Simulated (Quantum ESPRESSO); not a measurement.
# AlAs under uniaxial strain along [110]

How do the gap, the valleys and the masses of AlAs change under stress along [110]? The cell was relaxed beforehand at this level; its volume lies 3.6 % over that of the starting entry.

Method: DFT PBE, scalar-relativistic, plane waves, PseudoDojo norm-conserving pseudopotentials, table sr-pbe-0.4.1-standard, in Quantum ESPRESSO 7.5.

### 1. Starting point

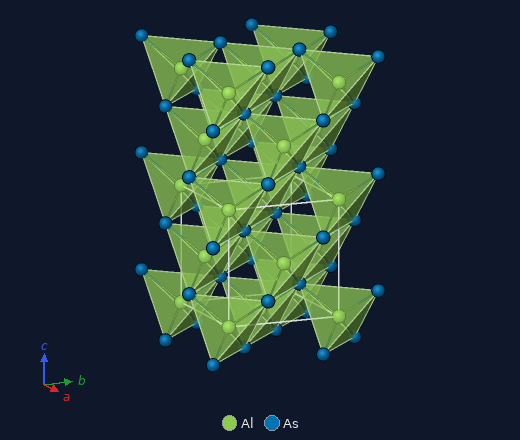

The starting structure, seen slightly off an axis (aluminium green, arsenic blue). 1×1×2 cells are drawn. This picture shows the conventional cell, with its axes. Some periodic images of atoms are drawn too.

Structure file:

```cif
data_structure
_symmetry_space_group_name_H-M 'P 1'
_symmetry_Int_Tables_number 1
_cell_length_a 4.0499
_cell_length_b 4.0499
_cell_length_c 4.0499
_cell_angle_alpha 60.000
_cell_angle_beta 60.000
_cell_angle_gamma 60.000
_cell_volume 46.97
loop_
_atom_site_label
_atom_site_type_symbol
_atom_site_fract_x
_atom_site_fract_y
_atom_site_fract_z
_atom_site_occupancy
Al1 Al 0.00000 0.00000 0.00000 1
As2 As 0.75000 0.75000 0.75000 1
```

### 2. Ground state

The ground state of the cell from which the strained cells are made.

The input, scf.in:

```
&control
   calculation = 'scf'
   prefix = 'x'
   outdir = './tmp'
   pseudo_dir = './pseudo'
   tprnfor = .true.
   tstress = .true.
/
&system
   ibrav = 0
   nat = 2
   ntyp = 2
   ecutwfc = 84.0
   occupations = 'fixed'
   nbnd = 11
/
&electrons
   conv_thr = 1.0d-12
   mixing_beta = 0.7
   electron_maxstep = 100
/
ATOMIC_SPECIES
 Al     26.9815  Al.upf
 As     74.9216  As.upf
CELL_PARAMETERS angstrom
     0.000000000    2.863733927    2.863733927
     2.863733927    0.000000000    2.863733927
     2.863733927    2.863733927    0.000000000
ATOMIC_POSITIONS crystal
 Al     0.000000000   0.000000000   0.000000000
 As     0.750000000   0.750000000   0.750000000
K_POINTS automatic
 6 6 6 0 0 0
```

Launch:

```sh
> OMP_NUM_THREADS=1 mpirun -n 4 pw.x -nk 4 -in scf.in > scf.out
```

What it wrote:

```text
Program PWSCF v.7.5

     This program is part of the open-source Quantum ESPRESSO suite
     for quantum simulation of materials; please cite
         "P. Giannozzi et al., J. Phys.:Condens. Matter 21 395502 (2009);
         "P. Giannozzi et al., J. Phys.:Condens. Matter 29 465901 (2017);
         "P. Giannozzi et al., J. Chem. Phys. 152 154105 (2020);
     in publications or presentations arising from this work. More details at

     Message from routine setup:
[...]
Total force =     0.000000     Total SCF correction =     0.000000

     Computing stress (Cartesian axis) and pressure

          total   stress  (Ry/bohr**3)                   (kbar)     P=        0.27
   0.00000180   0.00000000   0.00000000            0.27        0.00        0.00
   0.00000000   0.00000180   0.00000000            0.00        0.27        0.00
   0.00000000   0.00000000   0.00000180            0.00        0.00        0.27

     Writing all to output data dir ./tmp/x.save/ :
     XML data file, charge density, pseudopotentials, collected wavefunctions

   JOB DONE.
[key lines of the parts left out:]
!    total energy              =    -216.83984291 Ry
convergence has been achieved in  10 iterations
```

Wall time 4.4 s (4 MPI ranks of Arm Neoverse V2, shared host); peak memory 0.08 GiB.

Numbers from this step:

```
free energy                  : -2950.2564 eV
energy per atom              : -1475.1282 eV
volume per atom              : 23.49 Å³
pressure                     : 0.02700 GPa
gap on the ground-state mesh : 1.495 eV
```

At this level the gap is 1.50 eV on the k-mesh of the self-consistent run, which can miss the band edges.

### 3. Cell, strain +0 %

The unstrained member of the series.

The input, relax.in:

```
&control
   calculation = 'relax'
   prefix = 'x'
   outdir = './tmp'
   pseudo_dir = './pseudo'
   tprnfor = .true.
   tstress = .true.
   forc_conv_thr = 1.5d-04
   etot_conv_thr = 1.0d-06
   nstep = 40
/
&system
   ibrav = 0
   nat = 2
   ntyp = 2
   ecutwfc = 84.0
   occupations = 'smearing'
   smearing = 'gaussian'
   degauss = 0.001
/
&electrons
   conv_thr = 1.0d-10
   mixing_beta = 0.7
   electron_maxstep = 100
/
&ions
/
ATOMIC_SPECIES
 Al     26.9815  Al.upf
 As     74.9216  As.upf
CELL_PARAMETERS angstrom
    -0.000143187    2.863877114    2.864115758
     2.863877114   -0.000143187    2.864115758
     2.863733927    2.863733927    0.000000000
ATOMIC_POSITIONS crystal
 Al     0.000000000   0.000000000   0.000000000
 As     0.750000000   0.750000000   0.750000000
K_POINTS automatic
 6 6 6 0 0 0
```

Launch:

```sh
> OMP_NUM_THREADS=1 mpirun -n 4 pw.x -nk 4 -in relax.in > relax.out
```

What it wrote:

```text
[banner, memory and clock lines left out]
Program PWSCF v.7.5

     Message from routine setup:
     using ibrav=0 with symmetry is DISCOURAGED, use correct ibrav instead

     G-vector sticks info

     bravais-lattice index     =            0
     lattice parameter (alat)  =       7.6540  a.u.
     unit-cell volume          =     317.0487 (a.u.)^3
     number of atoms/cell      =            2
     number of atomic types    =            2
[...]
Gradient error          =      2.6E-05 Ry/Bohr

     bfgs converged in   1 scf cycles and   0 bfgs steps
     (criteria: energy <  1.0E-06 Ry, force <  1.5E-04 Ry/Bohr)

     End of BFGS Geometry Optimization

     Final energy             =    -216.8398429955 Ry
Begin final coordinates

ATOMIC_POSITIONS (crystal)
Al               0.0000000000        0.0000000000        0.0000000000
As               0.7500000000        0.7500000000        0.7500000000
End final coordinates

     XML data file, charge density, pseudopotentials, collected wavefunctions
[key lines of the parts left out:]
!    total energy              =    -216.83984300 Ry
the Fermi energy is     6.5145 ev
convergence has been achieved in   9 iterations
```

It took 11 s on 4 MPI ranks; peak memory 0.08 GiB.

No atom moved by 0.005 Å in the relaxation.

The pressure is 0.01 GPa.

### 4. Band edges, strain +0 %

Central differences along 13 directions give the curvature at each extremum. Two step lengths are used, which the caption names.

The input, bands.in:

```
&control
  verbosity = 'high'
   calculation = 'bands'
   prefix = 'x'
   outdir = './tmp'
   pseudo_dir = './pseudo'
/
&system
  nbnd = 17
   ibrav = 0
   nat = 2
   ntyp = 2
   ecutwfc = 84.0
   occupations = 'smearing'
   smearing = 'gaussian'
   degauss = 0.001
/
&electrons
  diago_full_acc = .true.
  diago_thr_init = 1.0d-9
   conv_thr = 1.0d-10
   mixing_beta = 0.7
   electron_maxstep = 100
/
ATOMIC_SPECIES
 Al     26.9815  Al.upf
 As     74.9216  As.upf
CELL_PARAMETERS angstrom
    -0.000143187    2.863877114    2.864115758
     2.863877114   -0.000143187    2.864115758
     2.863733927    2.863733927    0.000000000
ATOMIC_POSITIONS crystal
 Al     0.000000000   0.000000000   0.000000000
 As     0.750000000   0.750000000   0.750000000
K_POINTS crystal
 212
   0.000000000 -0.500000000 -0.500000000 1
  -0.000000912 -0.481767992 -0.481768904 1
   0.018232008 -0.500000912 -0.481768904 1
   0.018233527 -0.481766473 -0.500000000 1
   0.012891332 -0.487108668 -0.474217336 1
  -0.012892621 -0.487107379 -0.500000000 1
   0.012892406 -0.474214973 -0.487108668 1
  -0.012893695 -0.500001074 -0.487108668 1
      [... 204 more points cut here ...]
```

Launch:

```sh
> OMP_NUM_THREADS=1 mpirun -n 4 pw.x -nk 4 -in bands.in > bands.out
```

What it wrote:

```text
[banner, memory and clock lines left out]
Program PWSCF v.7.5

     Atomic positions and unit cell read from directory:
     ./tmp/x.save/

     Message from routine setup:
     using ibrav=0 with symmetry is DISCOURAGED, use correct ibrav instead

     G-vector sticks info

     bravais-lattice index     =            0
     lattice parameter (alat)  =       7.6540  a.u.
     unit-cell volume          =     317.0487 (a.u.)^3
     number of atoms/cell      =            2
     number of atomic types    =            2
     number of electrons       =        18.00
[...]
k =-0.6814-0.0000 0.0000 (  4120 PWs)   bands (ev):

   -28.3290 -28.3267 -28.3267 -28.3191 -28.3179  -3.7130   0.8307   4.0303
[...]
18.9392

          k =-0.7071 0.0257 0.0000 (  4126 PWs)   bands (ev):

[...]
19.2169

          k =-0.7071-0.0000 0.0258 (  4126 PWs)   bands (ev):

[...]
19.2179

     [... levels at further points cut ...]
          k = 0.0112-0.0112-0.0112 (  4111 PWs)   bands (ev):

   -28.3284 -28.3284 -28.3283 -28.3187 -28.3187  -5.5523   6.0807   6.1175
     6.1180   7.9227  10.3547  10.3585  10.3592  14.8371  15.0758  15.0773
    17.4433

     XML data file, pseudopotentials, collected wavefunctions
```

Elapsed: 38 s, on 4 MPI ranks; peak memory 0.08 GiB.

Principal masses from central differences at 0.008 and 0.03 1/Å; none where several bands meet, where no mass tensor could be fitted or where the gap at the point is too small for a parabola; 0.04 and 0.08 1/Å away from Γ, extrapolated to zero step, since the plane-wave count jumps with k; further search points (duplicates, points on the flank of a listed extremum, points without a mass tensor) are left out. Band extrema:

```csv
band,point,k1,k2,k3,valleys in the zone,degeneracy,E - E_VBM (eV),direct gap there (eV),m1 (m_e),m2 (m_e),m3 (m_e),DOS mass of one valley (m_e),conductivity mass (m_e),non-parabolicity (1/eV)
conduction,"(0,-0.5,0.5)",0,-0.5,0.5,3,1,1.495,3.59,0.243,0.243,0.895,0.375,0.321,-
conduction,Γ,0,0,0,1,1,1.769,1.769,0.102,0.102,0.103,0.102,0.102,0.69
valence,Γ,0,0,0,1,3,0,1.769,-,-,-,-,-,-
```

The gap is 1.495 eV. Spin–orbit coupling, left out, would remix the top valence bands.

### 5. Cell, strain -0.5 %

The strain along the axis is imposed. The two axes across it are adjusted in a few runs until their stresses vanish, with the ions relaxed where symmetry leaves them free; the last run is shown.

The cell differs from the one that the last finished run ended in (c 4.050 → 4.030 Å).

relax.in: that of step 3 with these lines changed.

```diff
@@ -31,5 +31,5 @@
 CELL_PARAMETERS angstrom
-    -0.000143187    2.863877114    2.864115758
-     2.863877114   -0.000143187    2.864115758
-     2.863733927    2.863733927    0.000000000
+    -0.007494015    2.856909273    2.870842063
+     2.856909273   -0.007494015    2.870842063
+     2.849415257    2.849415257    0.000000000
 ATOMIC_POSITIONS crystal
```

Launch:

```sh
> OMP_NUM_THREADS=1 mpirun -n 4 pw.x -nk 4 -in relax.in > relax.out
```

What it wrote:

```text
[banner, memory and clock lines left out]
Program PWSCF v.7.5

     Message from routine setup:
     using ibrav=0 with symmetry is DISCOURAGED, use correct ibrav instead

     G-vector sticks info

     bravais-lattice index     =            0
     lattice parameter (alat)  =       7.6537  a.u.
     unit-cell volume          =     316.2466 (a.u.)^3
     number of atoms/cell      =            2
     number of atomic types    =            2
[...]
bfgs converged in   4 scf cycles and   3 bfgs steps
     (criteria: energy <  1.0E-06 Ry, force <  1.5E-04 Ry/Bohr)

     End of BFGS Geometry Optimization

     Final energy             =    -216.8398125550 Ry

     File ./tmp/x.bfgs deleted, as requested
Begin final coordinates

ATOMIC_POSITIONS (crystal)
Al               0.0003699560        0.0003699560       -0.0003699560
As               0.7496300440        0.7496300440        0.7503699560
End final coordinates

     XML data file, charge density, pseudopotentials, collected wavefunctions
[key lines of the parts left out:]
!    total energy              =    -216.83981255 Ry
the Fermi energy is     6.5840 ev
convergence has been achieved in   5 iterations
```

Wall time 27 s (4 MPI ranks); peak memory 0.1 GiB; 1.8 min of CPU time.

Hardly anything moved in the relaxation; the energy changed by under 0.2 meV an atom.

With a free strain of +0.02 % and +0.25 %, built into this cell, the stress on the free axes is gone.

### 6. Band edges, strain -0.5 %

The input, bands.in:

```
&control
  verbosity = 'high'
   calculation = 'bands'
   prefix = 'x'
   outdir = './tmp'
   pseudo_dir = './pseudo'
/
&system
  nbnd = 17
   ibrav = 0
   nat = 2
   ntyp = 2
   ecutwfc = 84.0
   occupations = 'smearing'
   smearing = 'gaussian'
   degauss = 0.001
/
&electrons
  diago_full_acc = .true.
  diago_thr_init = 1.0d-9
   conv_thr = 1.0d-10
   mixing_beta = 0.7
   electron_maxstep = 100
/
ATOMIC_SPECIES
 Al     26.9815  Al.upf
 As     74.9216  As.upf
CELL_PARAMETERS angstrom
    -0.007494015    2.856909273    2.870842063
     2.856909273   -0.007494015    2.870842063
     2.849415257    2.849415257    0.000000000
ATOMIC_POSITIONS crystal
 Al     0.000369956   0.000369956  -0.000369956
 As     0.749630044   0.749630044   0.750369956
K_POINTS crystal
 212
   0.000000000  0.500000000  0.500000000 1
  -0.000047708  0.518187649  0.518139941 1
   0.018187649  0.499952292  0.518139941 1
   0.018276348  0.518276348  0.500000000 1
   0.012826875  0.512826875  0.525653750 1
  -0.012894345  0.512894345  0.500000000 1
   0.012889595  0.525783940  0.512826875 1
  -0.012957065  0.499937280  0.512826875 1
      [... 204 more points cut here ...]
```

Launch:

```sh
> OMP_NUM_THREADS=1 mpirun -n 4 pw.x -nk 4 -in bands.in > bands.out
```

What it wrote:

```text
[banner, memory and clock lines left out]
Program PWSCF v.7.5

     Atomic positions and unit cell read from directory:
     ./tmp/x.save/

     Message from routine setup:
     using ibrav=0 with symmetry is DISCOURAGED, use correct ibrav instead

     G-vector sticks info

     bravais-lattice index     =            0
     lattice parameter (alat)  =       7.6537  a.u.
     unit-cell volume          =     316.2466 (a.u.)^3
     number of atoms/cell      =            2
     number of atomic types    =            2
     number of electrons       =        18.00
[...]
k = 0.7346 0.0019-0.0000 (  4124 PWs)   bands (ev):

   -28.3025 -28.2999 -28.2992 -28.2919 -28.2908  -3.6868   0.8594   4.0414
[...]
18.9728

          k = 0.7088 0.0276-0.0000 (  4124 PWs)   bands (ev):

[...]
19.2297

          k = 0.7088 0.0019 0.0258 (  4122 PWs)   bands (ev):

[...]
19.2363

     [... levels at further points cut ...]
          k = 0.0112-0.0112-0.0112 (  4089 PWs)   bands (ev):

   -28.3023 -28.3010 -28.3008 -28.2921 -28.2910  -5.5388   6.0941   6.1300
     6.1740   7.9685  10.3565  10.3954  10.4164  14.8777  15.0651  15.1528
    17.4238

     XML data file, pseudopotentials, collected wavefunctions
```

Elapsed: 38 s, on 4 MPI ranks; peak memory 0.1 GiB; 2.5 min of CPU time.

Principal masses from central differences at 0.008 and 0.03 1/Å; none where several bands meet, where no mass tensor could be fitted or where the gap at the point is too small for a parabola; 0.04 and 0.08 1/Å away from Γ, extrapolated to zero step, since the plane-wave count jumps with k; none for the valence maximum, since another band lies close below it and the curvature changes within a few kT or between the two step lengths. Band extrema:

```csv
band,point,k1,k2,k3,valleys in the zone,degeneracy,E - E_VBM (eV),direct gap there (eV),m1 (m_e),m2 (m_e),m3 (m_e),DOS mass of one valley (m_e),conductivity mass (m_e),non-parabolicity (1/eV)
conduction,"(0,0.5,0.5)",0,0.5,0.5,2,1,1.454,3.594,0.243,0.244,0.894,0.376,0.321,-
conduction,"(0.5,0.5,0)",0.5,0.5,0,1,1,1.476,3.554,0.225,0.259,0.885,0.372,0.318,-
conduction,Γ,0,0,0,1,1,1.759,1.759,0.101,0.104,0.105,0.103,0.103,0.68
valence,Γ,0,0,0,1,1,0,1.759,-,-,-,-,-,-
```

The gap is 1.454 eV, -40 meV against the first member of the series.

### 7. Cell, strain +0.5 %

The cell differs from the one that the last finished run ended in (c 4.030 → 4.070 Å, α 60.2 → 59.8°, β 60.2 → 59.8°).

relax.in: that of step 5 with these lines changed.

```diff
@@ -31,5 +31,5 @@
 CELL_PARAMETERS angstrom
-    -0.007494015    2.856909273    2.870842063
-     2.856909273   -0.007494015    2.870842063
-     2.849415257    2.849415257    0.000000000
+     0.007236031    2.870816566    2.857655243
+     2.870816566    0.007236031    2.857655243
+     2.878052597    2.878052597    0.000000000
 ATOMIC_POSITIONS crystal
```

Launch:

```sh
> OMP_NUM_THREADS=1 mpirun -n 4 pw.x -nk 4 -in relax.in > relax.out
```

What it wrote:

```text
[banner, memory and clock lines left out]
Program PWSCF v.7.5

     Message from routine setup:
     using ibrav=0 with symmetry is DISCOURAGED, use correct ibrav instead

     G-vector sticks info

     bravais-lattice index     =            0
     lattice parameter (alat)  =       7.6546  a.u.
     unit-cell volume          =     317.8664 (a.u.)^3
     number of atoms/cell      =            2
     number of atomic types    =            2
[...]
bfgs converged in   4 scf cycles and   3 bfgs steps
     (criteria: energy <  1.0E-06 Ry, force <  1.5E-04 Ry/Bohr)

     End of BFGS Geometry Optimization

     Final energy             =    -216.8398165422 Ry

     File ./tmp/x.bfgs deleted, as requested
Begin final coordinates

ATOMIC_POSITIONS (crystal)
Al              -0.0003546933       -0.0003546933        0.0003546933
As               0.7503546933        0.7503546933        0.7496453067
End final coordinates

     XML data file, charge density, pseudopotentials, collected wavefunctions
[key lines of the parts left out:]
!    total energy              =    -216.83981654 Ry
the Fermi energy is     6.5015 ev
convergence has been achieved in   5 iterations
```

The job ended after 28 s (4 MPI ranks; peak memory 0.1 GiB).

No atom moved by 0.005 Å in the relaxation.

With a free strain of -0.01 % and -0.21 %, built into this cell, the stress on the free axes is gone.

### 8. Band edges, strain +0.5 %

The input, bands.in:

```
&control
  verbosity = 'high'
   calculation = 'bands'
   prefix = 'x'
   outdir = './tmp'
   pseudo_dir = './pseudo'
/
&system
  nbnd = 17
   ibrav = 0
   nat = 2
   ntyp = 2
   ecutwfc = 84.0
   occupations = 'smearing'
   smearing = 'gaussian'
   degauss = 0.001
/
&electrons
  diago_full_acc = .true.
  diago_thr_init = 1.0d-9
   conv_thr = 1.0d-10
   mixing_beta = 0.7
   electron_maxstep = 100
/
ATOMIC_SPECIES
 Al     26.9815  Al.upf
 As     74.9216  As.upf
CELL_PARAMETERS angstrom
     0.007236031    2.870816566    2.857655243
     2.870816566    0.007236031    2.857655243
     2.878052597    2.878052597    0.000000000
ATOMIC_POSITIONS crystal
 Al    -0.000354693  -0.000354693   0.000354693
 As     0.750354693   0.750354693   0.749645307
K_POINTS crystal
 212
   0.000000000  0.500000000  0.500000000 1
   0.000046066  0.518276186  0.518322252 1
   0.018276186  0.500046066  0.518322252 1
   0.018192398  0.518192398  0.500000000 1
   0.012955789  0.512955789  0.525911577 1
  -0.012890641  0.512890641  0.500000000 1
   0.012896542  0.525787183  0.512955789 1
  -0.012831395  0.500059247  0.512955789 1
      [... 204 more points cut here ...]
```

Launch:

```sh
> OMP_NUM_THREADS=1 mpirun -n 4 pw.x -nk 4 -in bands.in > bands.out
```

What it wrote:

```text
[banner, memory and clock lines left out]
Program PWSCF v.7.5

     Atomic positions and unit cell read from directory:
     ./tmp/x.save/

     Message from routine setup:
     using ibrav=0 with symmetry is DISCOURAGED, use correct ibrav instead

     G-vector sticks info

     bravais-lattice index     =            0
     lattice parameter (alat)  =       7.6546  a.u.
     unit-cell volume          =     317.8664 (a.u.)^3
     number of atoms/cell      =            2
     number of atomic types    =            2
     number of electrons       =        18.00
[...]
k = 0.7313-0.0018-0.0000 (  4142 PWs)   bands (ev):

   -28.3562 -28.3548 -28.3537 -28.3470 -28.3449  -3.7391   0.8022   4.0184
[...]
18.9094

          k = 0.7055 0.0240 0.0000 (  4134 PWs)   bands (ev):

[...]
19.1334

          k = 0.7055-0.0018 0.0258 (  4140 PWs)   bands (ev):

[...]
19.1474

     [... levels at further points cut ...]
          k = 0.0112-0.0112-0.0112 (  4131 PWs)   bands (ev):

   -28.3563 -28.3560 -28.3548 -28.3467 -28.3455  -5.5660   6.0636   6.0661
     6.1040   7.8743  10.3023  10.3214  10.3544  14.7963  15.0032  15.0841
    17.3840

     XML data file, pseudopotentials, collected wavefunctions
```

Wall time 41 s (4 MPI ranks); peak memory 0.1 GiB; 2.7 min of CPU time.

Principal masses from central differences at 0.008 and 0.03 1/Å; none where several bands meet, where no mass tensor could be fitted or where the gap at the point is too small for a parabola; 0.04 and 0.08 1/Å away from Γ, extrapolated to zero step, since the plane-wave count jumps with k; none for the valence maximum, since another band lies close below it and the curvature changes within a few kT or between the two step lengths. Band extrema:

```csv
band,point,k1,k2,k3,valleys in the zone,degeneracy,E - E_VBM (eV),direct gap there (eV),m1 (m_e),m2 (m_e),m3 (m_e),DOS mass of one valley (m_e),conductivity mass (m_e),non-parabolicity (1/eV)
conduction,"(0,0.5,0.5)",0,0.5,0.5,2,1,1.492,3.586,0.242,0.243,0.896,0.375,0.32,-
conduction,"(0.5,0.5,0)",0.5,0.5,0,1,1,1.469,3.564,0.229,0.263,0.904,0.379,0.324,-
conduction,Γ,0,0,0,1,1,1.734,1.734,0.1,0.101,0.103,0.102,0.102,0.69
valence,Γ,0,0,0,1,1,0,1.734,-,-,-,-,-,-
```

The gap is 1.469 eV, -26 meV against the first member of the series.

(Continued in part 2 of 3.)

[Launcher and loader lines and one remark on files are left out of these logs.]

[Logs are printed without paths, hosts, clocks, repeated set-up lines and the standing remarks that a program may print on its own settings, such as how far it seeks lower states.]

[Hosts, paths, dates, database ids (printed as entryN), source tags and the programs' standing remarks are cut or masked in the printed files.]
